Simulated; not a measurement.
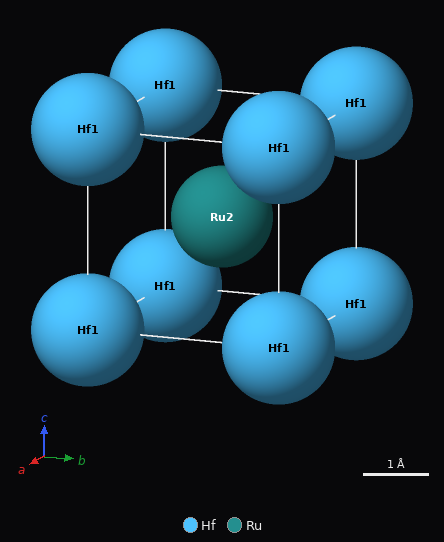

**Figure 1.** The structure (spheres-only view of the cell of the calculation, seen slightly off an axis; atoms are numbered from 1 in the order of the input). An atom can appear more than once, as a periodic image.

Run report: HfRu, single-point calculation

System: HfRu (Pm-3m, 2 atoms in the cell).
Method: DFT, LDA, PAW with the program's default frozen-core files, fully relativistic files with spin-orbit coupling; levels and slopes on a fine mesh.

The structure derives from an entry of the Crystallography Open Database. It belongs to a series of runs on one base structure; here: spin-orbit coupling on, PAW files. Figures and captions count atoms from 1; the log counts them from 0 in places.

**The program's output**
```
Engine: dft, x86_64-unknown-linux-gnu
Pseudopotentials: kind: paw_fr
Pseudopotential: Hf, paw_fr, valence charge 26, recommended cutoff 420 eV (normal), Hf.paw#standard-fr
Pseudopotential: Ru, paw_fr, valence charge 16, recommended cutoff 420 eV (normal), Ru.paw#standard-fr
Functional definition: SPW92
  exchange = slater_x
  correlation = pw_c
non-collinear run that drives no moment, with spin-orbit: no starting moment large enough to seed its density (crystal.atoms[].spin), no starting occupations that ask for one, no magnetisation constraint and no magnetic field, so the semilocal B_xc is pinned to zero
Crystal: 2 atoms, lattice volume = 32.221 Å³
Basis set: ecut = 420 eV, 619 PW (Γ)
Bands: 52, of which v1, the nominal top of the filled ones, is band 42 counted from 1 (41 counted from 0)
Symmetry: 48 space group operations + 48 with time reversal
Magnetic group: BNS 221.93 (UNI 1595), of the structure as read, at distance tolerance 3.2e-5 Å
k-points: 84 of 1728
Projection manifold: j_resolved (fully-relativistic pseudo-atomic orbitals)
Non-local potential: Hf, projectors of the file, l = 0: 3, l = 1: 4, l = 2: 4, l = 3: 6
Non-local potential: Ru, projectors of the file, l = 0: 3, l = 1: 4, l = 2: 4, l = 3: 2
PAW form: soft (Blöchl's): semilocal exchange-correlation on the pseudo side does not see the compensation charge
PAW frozen core: Hf, regenerated for the run's functional, and the local potential with it (the file was generated under x = pbe(κ = 0.804, μ = 0.2195149727645171), c = pbe(β = 0.06672455060314922))
PAW frozen core: Ru, regenerated for the run's functional, and the local potential with it (the file was generated under x = pbe(κ = 0.804, μ = 0.2195149727645171), c = pbe(β = 0.06672455060314922))
PAW one-centre angular grid: Hf, 590 points (default); XC on 64 Gauss nodes
PAW one-centre angular grid: Ru, 590 points (default); XC on 64 Gauss nodes
Initial density: superposition of atomic densities (chi_scale 0.1, normalization cell, long waves kept (reshape's long-wave potential 0.00 eV rms))
Initial wavefunctions: pseudopotential atomic-orbital guess
Functional: x = slater, c = lda
SCF iter   1: F=—  HF=-21263.722828 eV  |F-HF|=—  |Δ(HF+E_count)|=         —  Δρ=3.19e-1  dr2=5.78e1  dr2_m=0.00e0 (ungated)  ethr=3.10e-3  |M|=0.00e0 ∫|m|=0.00e0 μB  |m|>n=0.0e0 m-floor=0.0e0 τ_xc=0.0e0  β_m=0.30  ⟨swp⟩=6.3  Hψ=8869  notcnv=0
preconditioner: auto → Kerker (q_TF=auto, 2.852 Å⁻¹)  [metal: Δε(μ)=0.011 eV  Ē_g=15.109 eV  σ=0.100 eV  W_gap=0.03  n_scr=18 (ndim 8)  ℏωp=35.8 eV  f_vac=0.000  D(μ)=0.84/eV (n_scr^D=6)]
spin=Noncollinear: Kerker preconditioning applied to the charge; magnetization (m_x, m_y, m_z) channels mix plain (no charge-response kernel on spin).
SCF iter   2: F=—  HF=-21256.536708 eV  |F-HF|=—  |Δ(HF+E_count)|=    7.19e0  Δρ=9.37e-2  dr2=3.89e0  dr2_m=0.00e0 (ungated)  ethr=3.10e-3  |M|=0.00e0 ∫|m|=0.00e0 μB  |m|>n=0.0e0 m-floor=0.0e0 τ_xc=0.0e0  β_m=0.35  ⟨swp⟩=3.4  Hψ=5076  notcnv=0  defer=38
SCF iter   3: F=—  HF=-21255.954065 eV  |F-HF|=—  |Δ(HF+E_count)|=   5.83e-1  Δρ=2.74e-2  dr2=7.25e-2  dr2_m=0.00e0 (ungated)  ethr=3.10e-3  |M|=0.00e0 ∫|m|=0.00e0 μB  |m|>n=0.0e0 m-floor=0.0e0 τ_xc=0.0e0  β_m=0.42  ⟨swp⟩=3.1  Hψ=4314  notcnv=0  defer=46
SCF iter   4: F=—  HF=-21256.020810 eV  |F-HF|=—  |Δ(HF+E_count)|=   6.67e-2  Δρ=1.67e-2  dr2=4.19e-2  dr2_m=0.00e0 (ungated)  ethr=1.73e-4  |M|=0.00e0 ∫|m|=0.00e0 μB  |m|>n=0.0e0 m-floor=0.0e0 τ_xc=0.0e0  β_m=0.70  ⟨swp⟩=2.6  Hψ=3517  notcnv=0  defer=44
SCF iter   5: F=—  HF=-21256.050365 eV  |F-HF|=—  |Δ(HF+E_count)|=   2.96e-2  Δρ=3.34e-3  dr2=2.89e-3  dr2_m=0.00e0 (ungated)  ethr=9.98e-5  |M|=0.00e0 ∫|m|=0.00e0 μB  |m|>n=0.0e0 m-floor=0.0e0 τ_xc=0.0e0  β_m=0.85  ⟨swp⟩=2.5  Hψ=3870  notcnv=0  defer=44
SCF iter   6: F=—  HF=-21256.049587 eV  |F-HF|=—  |Δ(HF+E_count)|=   7.78e-4  Δρ=1.80e-3  dr2=1.22e-3  dr2_m=0.00e0 (ungated)  ethr=6.89e-6  |M|=0.00e0 ∫|m|=0.00e0 μB  |m|>n=0.0e0 m-floor=0.0e0 τ_xc=0.0e0  β_m=0.73  ⟨swp⟩=2.0  Hψ=3763  notcnv=0  defer=44
SCF iter   7: F=—  HF=-21256.049362 eV  |F-HF|=—  |Δ(HF+E_count)|=   2.26e-4  Δρ=4.07e-4  dr2=1.00e-4  dr2_m=0.00e0 (ungated)  ethr=2.89e-6  |M|=0.00e0 ∫|m|=0.00e0 μB  |m|>n=0.0e0 m-floor=0.0e0 τ_xc=0.0e0  β_m=0.87  ⟨swp⟩=2.0  Hψ=3436  notcnv=0  defer=44
SCF iter   8: F=—  HF=-21256.049342 eV  |F-HF|=—  |Δ(HF+E_count)|=   1.98e-5  Δρ=2.60e-4  dr2=1.50e-5  dr2_m=0.00e0 (ungated)  ethr=2.39e-7  |M|=0.00e0 ∫|m|=0.00e0 μB  |m|>n=0.0e0 m-floor=0.0e0 τ_xc=0.0e0  β_m=0.93  ⟨swp⟩=2.0  Hψ=3700  notcnv=0  defer=44
SCF iter   9: F=—  HF=-21256.049339 eV  |F-HF|=—  |Δ(HF+E_count)|=   3.09e-6  Δρ=6.94e-5  dr2=1.10e-6  dr2_m=0.00e0 (ungated)  ethr=3.56e-8  |M|=0.00e0 ∫|m|=0.00e0 μB  |m|>n=0.0e0 m-floor=0.0e0 τ_xc=0.0e0  β_m=0.97  ⟨swp⟩=2.8  Hψ=3787  notcnv=0  defer=44
SCF iter  10: F=—  HF=-21256.049338 eV  |F-HF|=—  |Δ(HF+E_count)|=   6.64e-7  Δρ=1.03e-5  dr2=5.51e-8  dr2_m=0.00e0 (ungated)  ethr=2.61e-9  |M|=0.00e0 ∫|m|=0.00e0 μB  |m|>n=0.0e0 m-floor=0.0e0 τ_xc=0.0e0  β_m=0.98  ⟨swp⟩=2.0  Hψ=3804  notcnv=0  defer=44
SCF iter  11: F=—  HF=-21256.049338 eV  |F-HF|=—  |Δ(HF+E_count)|=   6.51e-9  Δρ=1.23e-6  dr2=3.73e-10  dr2_m=0.00e0 (ungated)  ethr=1.31e-10  |M|=0.00e0 ∫|m|=0.00e0 μB  |m|>n=0.0e0 m-floor=0.0e0 τ_xc=0.0e0  β_m=0.99  ⟨swp⟩=2.2  Hψ=2968  notcnv=0  defer=44
SCF iter  12: F=—  HF=-21256.049338 eV  |F-HF|=—  |Δ(HF+E_count)|=  1.89e-10  Δρ=3.78e-7  dr2=3.93e-11  dr2_m=0.00e0 (ungated)  ethr=1.00e-12  |M|=0.00e0 ∫|m|=0.00e0 μB  |m|>n=0.0e0 m-floor=0.0e0 τ_xc=0.0e0  β_m=1.00  ⟨swp⟩=2.0  Hψ=3893  notcnv=0  defer=44
SCF iter  13: F=-21256.049338 eV  HF=-21256.049338 eV  |F-HF|=3.64e-12  |Δ(HF+E_count)|=  7.28e-12  Δρ=5.15e-8  dr2=8.20e-13  dr2_m=0.00e0 (ungated)  ethr=1.00e-12  |M|=0.00e0 ∫|m|=0.00e0 μB  |m|>n=0.0e0 m-floor=0.0e0 τ_xc=0.0e0  ⟨swp⟩=7.1  Hψ=9697  notcnv=0
SCF 1 converged in 13 iterations: F = -21256.049338 eV  dr2 = 8.20e-13
  greatest PAW one-centre occupation: 1.000 electrons in one spin orbital (limit 2), on the Ru atom at site 1 (counted from 0), in its partial waves of l = 0
```

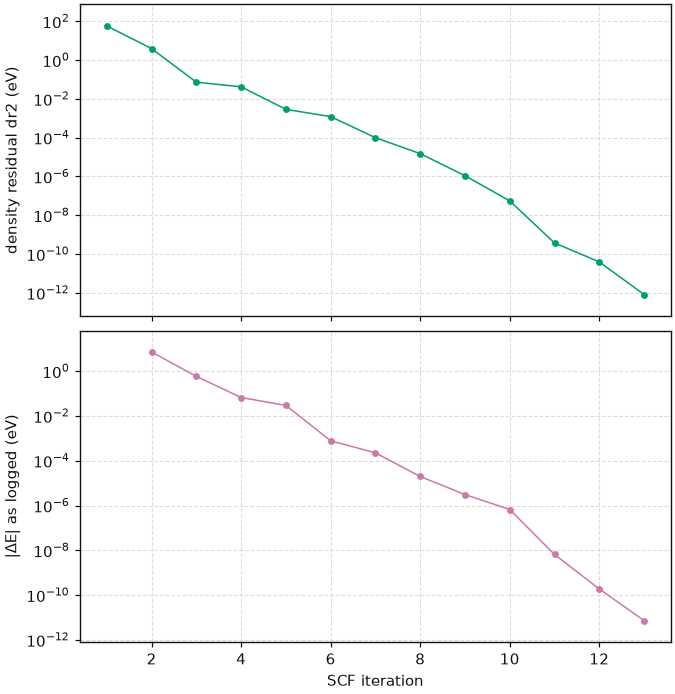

**Figure 2.** Convergence of the self-consistent field: density residual dr2 and size of the energy change against the SCF iteration. The residual falls at every step.

```
NSCF: frozen V_eff on 120 k-points
SCF converged after 13 iterations
Magnetization: |M| = 0.0000 μB,  M = (+0.0000, +0.0000, +0.0000) μB
Absolute magnetization: 0.0000 μB (∫|m|)
  site 0: m = (+0.0000, +0.0000, +0.0000) μB, |m| = 0.0000 μB  (R = 1.14 Å)
  site 1: m = (+0.0000, +0.0000, +0.0000) μB, |m| = 0.0000 μB  (R = 1.14 Å)
Free energy (F): -21256.049338 eV
Harris-Foulkes:  -21256.049338 eV  (|F-HF|=3.64e-12)
Internal energy: -21256.032728 eV  (E = F + TS)
E sigma→0 (E₀):  -21256.041033 eV
Entropy (-TS):   -0.016610 eV (-8.305 meV/atom)
Fermi energy:    23.666716 eV
--- Per-component energies (eV) ---
  E_band       = 84.559238
  E_kinetic    = 945.235306
  E_local      = -5926.689321  (includes V_loc(G=0)·N_el)
  E_nonlocal   = -883.971823
  E_hartree    = 2636.725339
  E_xc         = -489.173545
  E_vxc        = -508.451291  (∫ρ·V_xc dr)
  E_paw        = -10048.395986  (= ΣΔE_a)
  E_vpaw       = 1184.985896  (= ΣTr[D̂ρ^β])
  E_aug_tail   = -0.000229  (compensation charges beyond the density's cutoff)
  E_ewald      = -7492.800349
  E_core_change = 3.037882  (= ΣΔE_core)
  E_smearing   = -0.016610  (= −TS)
  E_closure    = 0.000000  (closes the sum)
  Σ components = -21256.049338   (vs F -21256.049338, Δ=0.00e0)
--- Forces (eV/Å), atoms counted from 1 ---
  atom   1  Hf    -0.00000000     0.00000000    -0.00000000
  atom   2  Ru     0.00000000    -0.00000000     0.00000000
  max |Σ_I F_I| component: 2.63e-30 eV/Å
--- Stress (GPa, compression-positive) ---
       -0.237501       0.000000       0.000000
        0.000000      -0.237501       0.000000
        0.000000       0.000000      -0.237501
  P = ⅓ Tr σ = -0.2375 GPa (-2.375 kbar)
--- Band table (eV; the first three rows and the last of 84) ---
  k-point 0: bands = ["-48.8358", "-48.8358", "-37.9925", "-37.9925", "-21.2707", "-21.2707", "-17.8251", "-17.8251", "-17.8251", "-17.8251", "-12.3012", "-12.3012", "-4.4512", "-4.4512", "-4.4512", "-4.4512", "11.0813", "11.0813", "11.0813", "11.0813", "11.0828", "11.0828", "12.8214", "12.8214", "12.8214", "12.8214", "12.8307", "12.8307", "12.8317", "12.8317", "15.6278", "15.6278", "18.4027", "18.4027", "18.4027", "18.4027", "21.8577", "21.8577", "21.8577", "21.8577", "22.0864", "22.0864", "25.8272", "25.8272", "25.8272", "25.8272", "29.4707", "29.4707", "29.4707", "29.4707", "29.9337", "29.9337"]
  k-point 1: bands = ["-48.8353", "-48.8353", "-37.9913", "-37.9913", "-21.2717", "-21.2717", "-17.8294", "-17.8294", "-17.8240", "-17.8240", "-12.3073", "-12.3073", "-4.4789", "-4.4789", "-4.4505", "-4.4505", "11.0806", "11.0806", "11.0809", "11.0809", "11.0824", "11.0824", "12.8204", "12.8204", "12.8212", "12.8212", "12.8296", "12.8296", "12.8309", "12.8309", "15.7891", "15.7891", "18.4794", "18.4794", "18.5256", "18.5256", "21.8386", "21.8386", "21.8802", "21.8802", "22.0953", "22.0953", "25.6401", "25.6401", "25.8906", "25.8906", "28.7167", "28.7167", "29.0479", "29.0479", "29.5987", "29.5987"]
  k-point 2: bands = ["-48.8339", "-48.8339", "-37.9883", "-37.9883", "-21.2747", "-21.2747", "-17.8411", "-17.8411", "-17.8209", "-17.8209", "-12.3243", "-12.3243", "-4.5533", "-4.5533", "-4.4488", "-4.4488", "11.0786", "11.0786", "11.0800", "11.0800", "11.0812", "11.0812", "12.8178", "12.8178", "12.8183", "12.8183", "12.8270", "12.8270", "12.8309", "12.8309", "16.2550", "16.2550", "18.7051", "18.7051", "18.8643", "18.8643", "21.7919", "21.7919", "21.9092", "21.9092", "22.1641", "22.1641", "25.1267", "25.1267", "26.0363", "26.0363", "27.5479", "27.5479", "27.9632", "27.9632", "29.2409", "29.2409"]
  k-point 83: bands = ["-48.8143", "-48.8143", "-37.9339", "-37.9339", "-21.3346", "-21.3346", "-17.9136", "-17.9136", "-17.9136", "-17.9136", "-12.5280", "-12.5280", "-4.9211", "-4.9211", "-4.9211", "-4.9211", "11.0792", "11.0792", "11.0792", "11.0792", "11.0878", "11.0878", "12.8098", "12.8098", "12.8272", "12.8272", "12.8369", "12.8369", "12.8369", "12.8369", "20.2722", "20.2722", "20.7678", "20.7678", "20.7678", "20.7678", "21.6556", "21.6556", "21.7761", "21.7761", "21.7761", "21.7761", "23.7755", "23.7755", "23.7755", "23.7755", "30.2092", "30.2092", "30.2092", "30.2092", "30.8905", "30.8905"]
--- Fermi surface from the table of eigenstates, both spin states counted (twice the sheets' area in a run without spin) ---
  How far the three rows differ hints at the mesh's error and does not bound it.
  reading                E - E_F (eV)   area (Å⁻²)  resistivity times mean free path along x, y, z (Ω·m²), under one mean free path over the surface
  by tetrahedra                0.0035       14.538  2.1028e-15  2.1028e-15  2.1028e-15
  by the states' slopes        0.0283       15.094  2.0255e-15  2.0255e-15  2.0255e-15
  on every second point       -0.0240       10.474  2.9188e-15  2.9188e-15  2.9188e-15
```

This output came from the following input.

**Input**
```yaml
crystal:
  lattice:
    - [3.1820854844, 0.0, 0.0]
    - [0.0, 3.1820854844, 0.0]
    - [0.0, 0.0, 3.1820854844]
  atoms:
    - { symbol: Hf, position: [0.0, 0.0, 0.0] }
    - { symbol: Ru, position: [0.5, 0.5, 0.5] }
kpoints:
  mp_grid: { grid: [12, 12, 12] }
scf:
  occupations: { method: fermi_dirac, width: 0.1 }
hamiltonian:
  xc: lda
  pseudopotentials: { kind: paw_fr }
magnetization:
  noncollinear: true
  spin_orbit: true
output:
  forces: true
  stress: true
  eigenvalues: true
  eigenstates:
    nscf_kmesh: { grid: [14, 14, 14] }
    de_dk: true
    e_range: [-14, 14]
checkpoint:
  write: ck
  write_wavefunctions: false
```

Launch command:
```bash
dft run input.yaml --threads 1 --pin off --max-ram 3072MiB --backend cpu --events-out ev --progress --plain --runs-dir out
```

**Key numbers**

| quantity | value |
| --- | --- |
| outcome | converged |
| space group (tolerance 0.01 Å) | Pm-3m (221) |
| electrons treated | 42 |
| free energy | −21256.0493 eV |
| Fermi energy | 23.667 eV |
| net moment of the cell | 0.00 μB |
| integrated absolute moment | 0.00 μB |
| pressure | −0.24 GPa |
| largest force (length of the vector) | under 0.001 eV/Å |
| hardware | 1 thread of Intel Xeon (Sapphire Rapids), 32 GiB of memory available, shared host |
| wall time | 46 s |
| peak memory | 0.64 GiB |
